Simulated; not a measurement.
**Run report: LaMnFeSi2, single-point calculation**

LaMnFeSi2 (I-4m2, 5 atoms in the cell), computed with DFT PBEsol, scalar-relativistic, plane waves, PAW, spin-polarised.

The structure derives from a Materials Project entry. Figures and captions count atoms from 1; the log counts them from 0 in places.

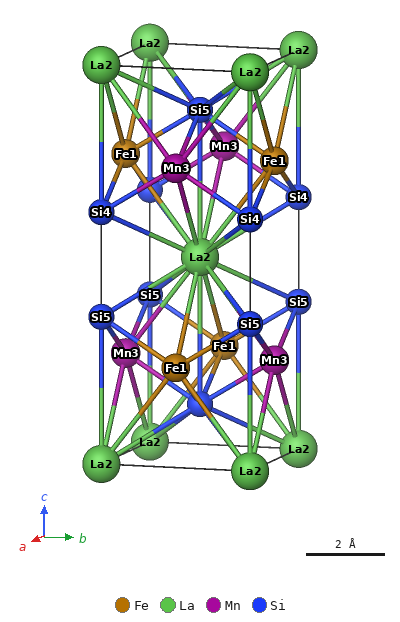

**Figure 1.** The structure as given in the input (ball-and-stick view of the cell 2 times as large as that of the calculation, set on its symmetry axes, seen slightly off an axis; atoms are numbered from 1 in the order of the input). An atom can appear more than once, as a periodic image.

### The input
```yaml
crystal:
  lattice:
    - [-2.01818742, 2.01818742, 5.20549492]
    - [2.01818742, -2.01818742, 5.20549492]
    - [2.01818742, 2.01818742, -5.20549492]
  atoms:
    - { symbol: Fe, position: [0.75, 0.25, 0.5], spin: 2.5 }
    - { symbol: La, position: [0.0, 0.0, 0.0] }
    - { symbol: Mn, position: [0.25, 0.75, 0.5], spin: 3.5 }
    - { symbol: Si, position: [0.631263, 0.631263, 0.0] }
    - { symbol: Si, position: [0.368737, 0.368737, 0.0] }
basis:
  ecutwfc: 420
kpoints:
  mp_grid: { grid: [6, 6, 6] }
hamiltonian:
  xc: pbesol
scf:
  occupations: { method: gaussian, width: 0.1 }
  lower_state_search: "off"
output:
  forces: true
  stress: true
  eigenvalues: true
  populations: true
magnetization:
  spin_polarized: true
```

Command:
```bash
dft run input.yaml --threads 8 --pin off --max-ram 14336MiB --backend cpu --events-out ev --progress --plain --runs-dir out
```

### The program's output
```
basis.fft_grid_basis auto: the FFT boxes are laid along the combinations [[1, 0, 1], [0, 1, 1], [0, 0, 1]] of the cell's own vectors, 4.036, 4.036 and 5.937 Å long. The dense box has 27×27×40 points. Along the cell's own vectors, as sized, it would have 40×40×40, 2.19 times as many. Of the 8 symmetry operations that the crystal satisfies within crystal.symmetry.tolerance (time reversal apart; of a slab, those that keep its plane) the dense box along the cell's own vectors carries 8, and the one as laid loses 6 of those. basis.fft_grid_basis: typed keeps the cell's own vectors: state it where this run's energies or levels are differenced outside the engine with another run's, or held beside a run that keeps those vectors.
La: projections on atomic orbitals take those of the free atom [Kr 4d10] 4f0 5s2 5p6 5d1 6s2, of charge +0.00 (hamiltonian.pseudopotentials.projection_atoms); the dataset's partial waves leave at most 1.9e-5 of an orbital's norm unspanned inside its sphere
Engine: dft, x86_64-unknown-linux-gnu
Pseudopotentials: kind: paw
Pseudopotential: Fe, paw, valence charge 16, recommended cutoff 420 eV (normal), Fe.paw
Pseudopotential: La, paw, valence charge 11, recommended cutoff 420 eV (normal), La.paw
Pseudopotential: Mn, paw, valence charge 15, recommended cutoff 420 eV (normal), Mn.paw
Pseudopotential: Si, paw, valence charge 4, recommended cutoff 420 eV (normal), Si.paw
Functional definition: PBEsol
  exchange = pbesol_x
  correlation = pbesol_c
Crystal: 5 atoms, lattice volume = 84.810 Å³
Basis set: ecut = 420 eV, 1669 PW (Γ), FFT grids on a1+a3, a2+a3, a3, exchange–correlation on 54×54×80 points (8 copies of the dense FFT grid, shifted against one another)
Bands: 34, of which v1, the nominal top of the filled ones, is band 25 counted from 1 (24 counted from 0)
Symmetry: 8 space group operations
Space group: I-4m2 (ITA 119), of the structure as read, at distance tolerance 4.4e-5 Å
Magnetic group: BNS 119.315 (UNI 975), of the structure as read, at distance tolerance 4.4e-5 Å
k-points: 30 of 216 (time reversal used)
Non-local potential: Fe, projectors of the file, l = 0: 3, l = 1: 2, l = 2: 3, l = 3: 1
Non-local potential: La, projectors of the file, l = 0: 3, l = 1: 2, l = 2: 2, l = 3: 3
Non-local potential: Mn, projectors of the file, l = 0: 3, l = 1: 2, l = 2: 3, l = 3: 1
Non-local potential: Si, projectors of the file, l = 0: 2, l = 1: 2, l = 2: 2
PAW form: soft (Blöchl's): semilocal exchange-correlation on the pseudo side does not see the compensation charge
PAW frozen core: Fe, regenerated for the run's functional, and the local potential with it (the file was generated under x = pbe(κ = 0.804, μ = 0.2195149727645171), c = pbe(β = 0.06672455060314922))
PAW frozen core: La, regenerated for the run's functional, and the local potential with it (the file was generated under x = pbe(κ = 0.804, μ = 0.2195149727645171), c = pbe(β = 0.06672455060314922))
PAW frozen core: Mn, regenerated for the run's functional, and the local potential with it (the file was generated under x = pbe(κ = 0.804, μ = 0.2195149727645171), c = pbe(β = 0.06672455060314922))
PAW frozen core: Si, regenerated for the run's functional, and the local potential with it (the file was generated under x = pbe(κ = 0.804, μ = 0.2195149727645171), c = pbe(β = 0.06672455060314922))
PAW one-centre angular grid: Fe, 590 points (default); XC on 64 Gauss nodes
PAW one-centre angular grid: La, 590 points (default); XC on 64 Gauss nodes
PAW one-centre angular grid: Mn, 590 points (default); XC on 64 Gauss nodes
PAW one-centre angular grid: Si, 110 points (default); XC on 64 Gauss nodes
Initial density: superposition of atomic densities (chi_scale 0.1, normalization cell, long waves kept (reshape's long-wave potential 0.00 eV rms))
Starting moments: Σ|m| = 6 μB on 2 of 5 sites
Initial wavefunctions: pseudopotential atomic-orbital guess
Functional: x = pbesol(κ = 0.804, μ = 0.12345679012345678), c = pbesol(β = 0.046)
SCF iter   1: F=—  HF=-15725.479751 eV  |F-HF|=—  |Δ(HF+E_count)|=         —  Δρ=1.12e-1 (↑1.12e-1 ↓3.08e-2)  dr2=1.31e1  dr2_m=2.02e0  M=3.998 μB ∫|m|=4.597 μB  β_m=0.30  ethr=3.10e-3  ⟨swp⟩=5.8  Hψ=7756  notcnv=0
preconditioner: auto → Kerker (q_TF=auto, 2.498 Å⁻¹)  [metal: Δε(μ)=0.015 eV  Ē_g=7.451 eV  σ=0.100 eV  W_gap=0.08  n_scr=24 (ndim 8)  ℏωp=22.8 eV  f_vac=0.000  D(μ)=4.08/eV (n_scr^D=32)]
spin=Collinear: Kerker preconditioning applied to the charge; magnetization (m = ρ↑ − ρ↓) channel mixes plain (no charge-response kernel on spin).
SCF iter   2: F=—  HF=-15724.856615 eV  |F-HF|=—  |Δ(HF+E_count)|=   6.23e-1  Δρ=7.96e-2 (↑2.03e-2 ↓7.96e-2)  dr2=7.01e0  dr2_m=1.36e0  M=3.439 μB ∫|m|=4.296 μB  β_m=0.30  ethr=3.10e-3  ⟨swp⟩=3.2  Hψ=4719  notcnv=0  defer=192
SCF iter   3: F=—  HF=-15724.765023 eV  |F-HF|=—  |Δ(HF+E_count)|=   9.16e-2  Δρ=5.45e-2 (↑4.48e-2 ↓5.45e-2)  dr2=6.22e0  dr2_m=5.85e-1  M=3.667 μB ∫|m|=4.363 μB  β_m=0.30  ethr=3.10e-3  ⟨swp⟩=3.1  Hψ=3987  notcnv=0  defer=190
SCF iter   4: F=—  HF=-15724.658136 eV  |F-HF|=—  |Δ(HF+E_count)|=   1.07e-1  Δρ=3.39e-2 (↑3.39e-2 ↓2.88e-2)  dr2=4.79e-1  dr2_m=6.74e-1  M=3.185 μB ∫|m|=4.065 μB  β_m=0.30  ethr=3.10e-3  ⟨swp⟩=2.3  Hψ=2557  notcnv=0  defer=184
SCF iter   5: F=—  HF=-15724.747041 eV  |F-HF|=—  |Δ(HF+E_count)|=   8.89e-2  Δρ=3.48e-2 (↑1.25e-2 ↓3.48e-2)  dr2=1.00e0  dr2_m=3.08e-1  M=3.136 μB ∫|m|=4.011 μB  β_m=0.30  ethr=9.59e-4  ⟨swp⟩=3.0  Hψ=4250  notcnv=0  defer=182
SCF iter   6: F=—  HF=-15724.689813 eV  |F-HF|=—  |Δ(HF+E_count)|=   5.72e-2  Δρ=2.38e-2 (↑1.67e-2 ↓2.38e-2)  dr2=7.42e-2  dr2_m=3.13e-1  M=3.000 μB ∫|m|=3.869 μB  β_m=0.30  ethr=9.59e-4  ⟨swp⟩=2.3  Hψ=2952  notcnv=0  defer=181
SCF iter   7: F=—  HF=-15724.711848 eV  |F-HF|=—  |Δ(HF+E_count)|=   2.20e-2  Δρ=1.65e-2 (↑1.65e-2 ↓1.52e-2)  dr2=5.10e-3  dr2_m=1.95e-1  M=2.974 μB ∫|m|=3.806 μB  β_m=0.30  ethr=1.48e-4  ⟨swp⟩=2.0  Hψ=2526  notcnv=0  defer=177
SCF iter   8: F=—  HF=-15724.732838 eV  |F-HF|=—  |Δ(HF+E_count)|=   2.10e-2  Δρ=1.43e-2 (↑1.43e-2 ↓1.36e-2)  dr2=7.77e-3  dr2_m=1.51e-1  M=2.921 μB ∫|m|=3.734 μB  β_m=0.30  ethr=1.02e-5  ⟨swp⟩=2.0  Hψ=2552  notcnv=0  defer=177
SCF iter   9: F=—  HF=-15724.748141 eV  |F-HF|=—  |Δ(HF+E_count)|=   1.53e-2  Δρ=1.31e-2 (↑1.31e-2 ↓1.03e-2)  dr2=6.32e-3  dr2_m=1.06e-1  M=2.887 μB ∫|m|=3.675 μB  β_m=0.30  ethr=1.02e-5  ⟨swp⟩=2.0  Hψ=2667  notcnv=0  defer=177
Mixer restart at iter 9: flushing history
spin-set hold released at iteration 9 (site moments contracting): the magnetisation degrees of freedom join the quasi-Newton model from the next iteration; the mixer history was flushed
SCF iter  10: F=—  HF=-15724.758867 eV  |F-HF|=—  |Δ(HF+E_count)|=   1.07e-2  Δρ=1.23e-2 (↑9.70e-3 ↓1.23e-2)  dr2=1.74e-2  dr2_m=9.27e-2  M=2.834 μB ∫|m|=3.608 μB  β_m=0.65  ethr=1.02e-5  ⟨swp⟩=1.5  Hψ=2293  notcnv=0  defer=177
SCF iter  11: F=—  HF=-15724.793081 eV  |F-HF|=—  |Δ(HF+E_count)|=   3.42e-2  Δρ=1.56e-2 (↑1.56e-2 ↓1.12e-2)  dr2=5.58e-1  dr2_m=3.15e-2  M=2.792 μB ∫|m|=3.503 μB  β_m=0.19  ethr=1.02e-5  ⟨swp⟩=2.4  Hψ=3797  notcnv=0  defer=176  recentre
SCF iter  12: F=—  HF=-15724.777722 eV  |F-HF|=—  |Δ(HF+E_count)|=   1.54e-2  Δρ=1.07e-2 (↑1.07e-2 ↓9.93e-3)  dr2=9.50e-2  dr2_m=6.45e-2  M=2.790 μB ∫|m|=3.517 μB  β_m=0.21  ethr=1.02e-5  ⟨swp⟩=2.3  Hψ=3932  notcnv=0  defer=175
SCF iter  13: F=—  HF=-15724.789955 eV  |F-HF|=—  |Δ(HF+E_count)|=   1.22e-2  Δρ=6.45e-3 (↑3.77e-3 ↓6.45e-3)  dr2=1.02e-2  dr2_m=2.01e-2  M=2.697 μB ∫|m|=3.350 μB  β_m=0.59  ethr=1.02e-5  ⟨swp⟩=2.1  Hψ=3361  notcnv=0  defer=176
SCF iter  14: F=—  HF=-15724.798086 eV  |F-HF|=—  |Δ(HF+E_count)|=   8.13e-3  Δρ=4.75e-3 (↑1.89e-3 ↓4.75e-3)  dr2=1.08e-2  dr2_m=8.34e-3  M=2.675 μB ∫|m|=3.269 μB  β_m=0.79  ethr=1.02e-5  ⟨swp⟩=2.0  Hψ=2855  notcnv=0  defer=176
SCF iter  15: F=—  HF=-15724.804896 eV  |F-HF|=—  |Δ(HF+E_count)|=   6.81e-3  Δρ=2.75e-3 (↑2.75e-3 ↓2.13e-3)  dr2=2.25e-2  dr2_m=4.29e-4  M=2.653 μB ∫|m|=3.220 μB  β_m=0.81  ethr=1.02e-5  ⟨swp⟩=2.2  Hψ=3246  notcnv=0  defer=176
SCF iter  16: F=—  HF=-15724.804132 eV  |F-HF|=—  |Δ(HF+E_count)|=   7.64e-4  Δρ=6.00e-4 (↑6.00e-4 ↓3.66e-4)  dr2=2.00e-4  dr2_m=1.29e-4  M=2.611 μB ∫|m|=3.203 μB  β_m=0.81  ethr=1.02e-5  ⟨swp⟩=2.0  Hψ=2824  notcnv=0  defer=178
SCF iter  17: F=—  HF=-15724.804192 eV  |F-HF|=—  |Δ(HF+E_count)|=   6.00e-5  Δρ=2.47e-4 (↑1.39e-4 ↓2.47e-4)  dr2=1.03e-4  dr2_m=5.89e-6  M=2.609 μB ∫|m|=3.200 μB  β_m=0.88  ethr=4.01e-7  ⟨swp⟩=2.0  Hψ=2988  notcnv=0  defer=176
SCF iter  18: F=—  HF=-15724.804192 eV  |F-HF|=—  |Δ(HF+E_count)|=   1.98e-7  Δρ=9.99e-5 (↑4.28e-5 ↓9.99e-5)  dr2=1.20e-5  dr2_m=2.73e-6  M=2.608 μB ∫|m|=3.200 μB  β_m=0.88  ethr=2.05e-7  ⟨swp⟩=2.0  Hψ=2234  notcnv=0  defer=176
SCF iter  19: F=—  HF=-15724.804180 eV  |F-HF|=—  |Δ(HF+E_count)|=   1.15e-5  Δρ=3.40e-5 (↑2.87e-5 ↓3.40e-5)  dr2=3.74e-6  dr2_m=3.20e-8  M=2.607 μB ∫|m|=3.201 μB  β_m=0.94  ethr=2.40e-8  ⟨swp⟩=2.0  Hψ=2647  notcnv=0  defer=177
SCF iter  20: F=—  HF=-15724.804180 eV  |F-HF|=—  |Δ(HF+E_count)|=   2.50e-7  Δρ=1.02e-5 (↑7.66e-6 ↓1.02e-5)  dr2=2.64e-7  dr2_m=8.73e-9  M=2.607 μB ∫|m|=3.201 μB  β_m=0.88  ethr=7.47e-9  ⟨swp⟩=2.0  Hψ=2588  notcnv=0  defer=177
SCF iter  21: F=-15724.804180 eV  HF=-15724.804180 eV  |F-HF|=1.24e-8  |Δ(HF+E_count)|=   1.90e-8  Δρ=2.14e-6 (↑2.00e-6 ↓2.14e-6)  dr2=1.34e-8  dr2_m=8.70e-10  M=2.607 μB ∫|m|=3.201 μB  ethr=2.00e-10  ⟨swp⟩=9.3  Hψ=9432  notcnv=0
SCF 1 converged in 21 iterations: F = -15724.804180 eV  dr2 = 1.34e-8
  greatest PAW one-centre occupation: 1.001 electrons in one spin orbital (limit 2), on the Mn atom at site 2 (counted from 0), in its partial waves of l = 1
```

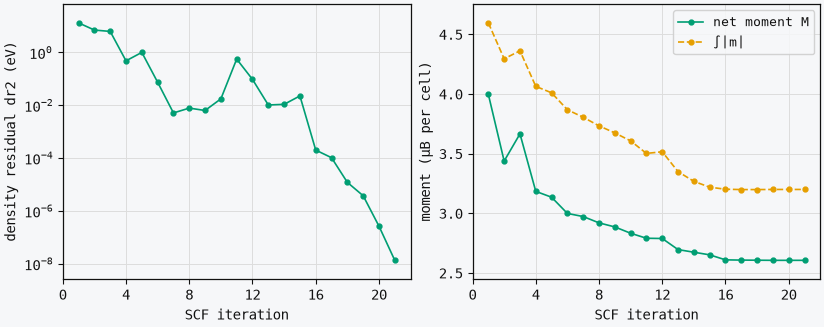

**Figure 2.** Convergence of the self-consistent field: density residual dr2 and magnetic moment against the SCF iteration. The residual falls unevenly and jumps up by a factor of two or more 4 times on the way down. The net moment goes from 4.0 to 2.6 μB per cell.

```
SCF converged after 21 iterations
Magnetization: 2.6071 μB (26.3036 up, 23.6964 down)
Absolute magnetization: 3.2472 μB (∫|ρ↑−ρ↓|, with the PAW one-centre terms)
Spin contamination: 0.2746 ħ² per cell (⟨S²⟩ above its minimum at these occupations)
Per-site moments (μB) at R_I (Å): [(0.33937531350407735, 0.9762573970755843), (-0.015836618183744208, 1.305332489607228), (2.26056677424292, 0.9762573970755843), (-0.04858906538355334, 0.9762573970755843), (-0.04858906538355309, 0.9762573970755843)]
Free energy (F): -15724.804180 eV
Harris-Foulkes:  -15724.804180 eV  (|F-HF|=1.24e-8)
Internal energy: -15724.793749 eV  (E = F + TS)
E sigma→0 (E₀):  -15724.798964 eV
Entropy (-TS):   -0.010431 eV (-2.086 meV/atom)
Fermi energy:    12.891658 eV
--- Per-component energies (eV) ---
  E_band       = -519.328472
  E_kinetic    = 935.711294
  E_local      = -6072.202828  (includes V_loc(G=0)·N_el)
  E_nonlocal   = 608.187334
  E_hartree    = 2607.108734
  E_xc         = -481.368930
  E_vxc        = -542.193456  (∫ρ·V_xc dr)
  E_paw        = -8930.283605  (= ΣΔE_a)
  E_vpaw       = -663.048418  (= ΣTr[D̂ρ^β])
  E_aug_tail   = 0.000836  (compensation charges beyond the density's cutoff)
  E_ewald      = -4392.528067
  E_core_change = 0.581483  (= ΣΔE_core)
  E_smearing   = -0.010431  (= −TS)
  E_closure    = 0.000000  (closes the sum)
  Σ components = -15724.804180   (vs F -15724.804180, Δ=0.00e0)
--- Forces (eV/Å), atoms counted from 1 ---
  atom   1  Fe     0.00000000     0.00000000     0.00000000
  atom   2  La    -0.00000000     0.00000000     0.00000000
  atom   3  Mn     0.00000000     0.00000000    -0.00000000
  atom   4  Si    -0.00000000     0.00000000     0.24766280
  atom   5  Si     0.00000000     0.00000000    -0.24766280
  max |Σ_I F_I| component: 5.03e-17 eV/Å
--- Stress (GPa, compression-positive) ---
       -6.193371       0.000000       0.000000
        0.000000      -6.193371       0.000000
        0.000000       0.000000      -5.273954
  P = ⅓ Tr σ = -5.8869 GPa (-58.869 kbar)
--- Band table (eV; the first three rows and the last of 60) ---
  k-point 0 ↑: bands = ["-73.4859", "-67.1379", "-39.7191", "-39.7191", "-39.6440", "-36.0351", "-36.0351", "-35.9717", "-18.9763", "-2.8108", "-2.6459", "-2.6459", "2.9982", "6.3386", "7.7782", "9.9129", "9.9129", "10.3234", "10.6885", "11.1112", "11.1112", "11.4056", "12.1561", "12.2078", "12.2499", "12.2499", "12.4318", "13.2280", "14.6542", "14.6542", "15.3760", "15.6644", "15.7849", "15.8852"]
  k-point 1 ↑: bands = ["-73.4859", "-67.1379", "-39.7194", "-39.7191", "-39.6439", "-36.0359", "-36.0355", "-35.9716", "-18.9594", "-2.8202", "-2.7719", "-2.7568", "3.5861", "6.2277", "8.2275", "9.3876", "9.9251", "10.0414", "10.5333", "10.5768", "11.3964", "11.5307", "11.9659", "11.9898", "12.1209", "12.2829", "12.6139", "13.4807", "13.5538", "15.0735", "15.6467", "15.6583", "15.7967", "15.8100"]
  k-point 2 ↑: bands = ["-73.4859", "-67.1378", "-39.7198", "-39.7196", "-39.6438", "-36.0365", "-36.0361", "-35.9714", "-18.9262", "-3.0371", "-2.9691", "-2.7017", "4.4707", "6.1989", "8.0941", "8.5746", "9.9146", "10.2847", "10.6591", "10.9372", "11.0732", "11.2796", "11.5312", "11.5703", "12.0165", "12.0939", "12.8333", "13.5755", "13.6862", "15.2552", "15.4810", "15.5515", "15.6387", "15.7652"]
  k-point 29 ↓: bands = ["-73.0938", "-64.6279", "-39.3611", "-39.3611", "-39.2124", "-33.5861", "-33.5861", "-33.4835", "-18.9819", "-2.9416", "-2.6510", "-2.6510", "4.3395", "4.4989", "9.3531", "10.4550", "10.4550", "11.0328", "11.0368", "11.2530", "11.4506", "11.4506", "12.9855", "13.7117", "13.7547", "13.7547", "14.1773", "14.6026", "15.1652", "15.4097", "15.4097", "15.4461", "15.7284", "16.1407"]
--- Löwdin populations: 5 sites ---
  site symbol       q [e]    m [muB]
     0     Fe     15.6294     0.3551
     1     La     10.9874    -0.0373
     2     Mn     14.4174     2.5112
     3     Si      4.2694    -0.1140
     4     Si      4.2694    -0.1140
  spilling = 0.008542 (of n_electrons = 50.000000)
```

### File populations.tsv
```
# site	symbol	l	j	q_up	q_dn
# orbitals = lowdin
# n_electrons = 50.000000
# spilling = 0.008542
# projection_atom_La: [Kr 4d10] 4f0 5s2 5p6 5d1 6s2
0	Fe	0_3S	-	0.986039	0.986088
0	Fe	0_4S	-	0.265517	0.264455
0	Fe	1_3P	-	2.995478	2.995900
0	Fe	2_3D	-	3.745198	3.390678
1	La	0_5S	-	0.965658	0.966075
1	La	0_6S	-	0.239874	0.245434
1	La	1_5P	-	2.977678	2.977217
1	La	2_5D	-	1.186783	1.218329
1	La	3_4F	-	0.105029	0.105292
2	Mn	0_3S	-	0.998101	0.998289
2	Mn	0_4S	-	0.261107	0.230609
2	Mn	1_3P	-	2.995279	2.994598
2	Mn	2_3D	-	4.209836	1.729622
3	Si	0_3S	-	0.648129	0.656426
3	Si	1_3P	-	1.429574	1.535233
4	Si	0_3S	-	0.648129	0.656426
4	Si	1_3P	-	1.429574	1.535233
```

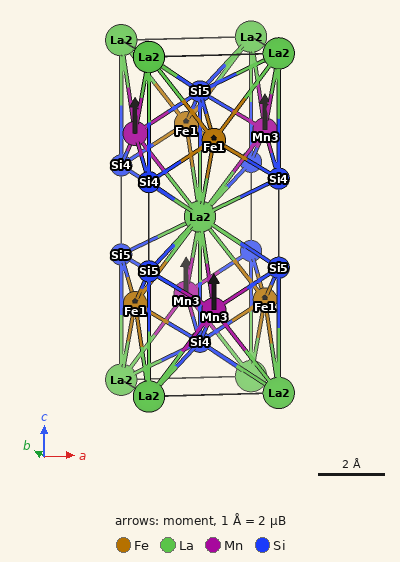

**Figure 3.** Magnetic moments of the sites as black arrows (ball-and-stick view of the cell 2 times as large as that of the calculation, set on its symmetry axes, seen slightly off an axis; atoms are numbered from 1 in the order of the input); small moments hardly show. The run is collinear, so the axis drawn is arbitrary. Site moments: Mn3 (2.26 μB); Fe1 (0.34 μB). They are counted near the atoms and needn't add up to the moment of the cell.

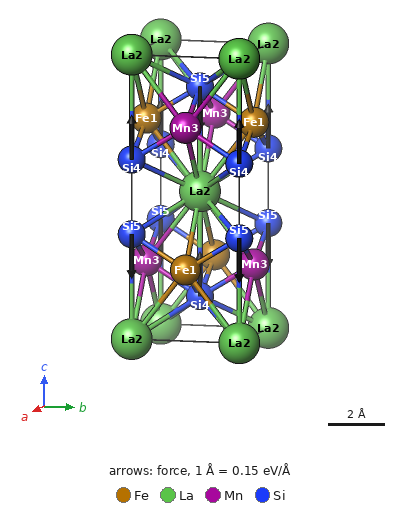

**Figure 4.** Forces on the atoms as black arrows (ball-and-stick view of the cell 2 times as large as that of the calculation, set on its symmetry axes, seen slightly off an axis; atoms are numbered from 1 in the order of the input). The largest act on Si4, Si5 (0.25 eV/Å). The geometry is not a stationary point of this energy.

### Summary

| quantity | value |
| --- | --- |
| outcome | converged |
| space group (tolerance 0.01 Å) | I-4m2 (119) |
| electrons treated | 50 |
| free energy | −15724.8042 eV |
| Fermi energy | 12.892 eV |
| gap on the k-point mesh | none (metallic) |
| net moment of the cell | 2.61 μB |
| integrated absolute moment | 3.25 μB |
| pressure | −5.89 GPa |
| largest force (length of the vector) | 0.248 eV/Å |
| hardware | 8 threads of Intel Xeon (Granite Rapids), 32 GiB of memory available, shared host |
| wall time | 2.7 s (CPU time 18 s) |
| peak memory | 0.62 GiB |

### Notes

The electronic state found may not be the lowest one. The cell is under a tension of 5.9 GPa at this level, so it is not at its equilibrium volume.
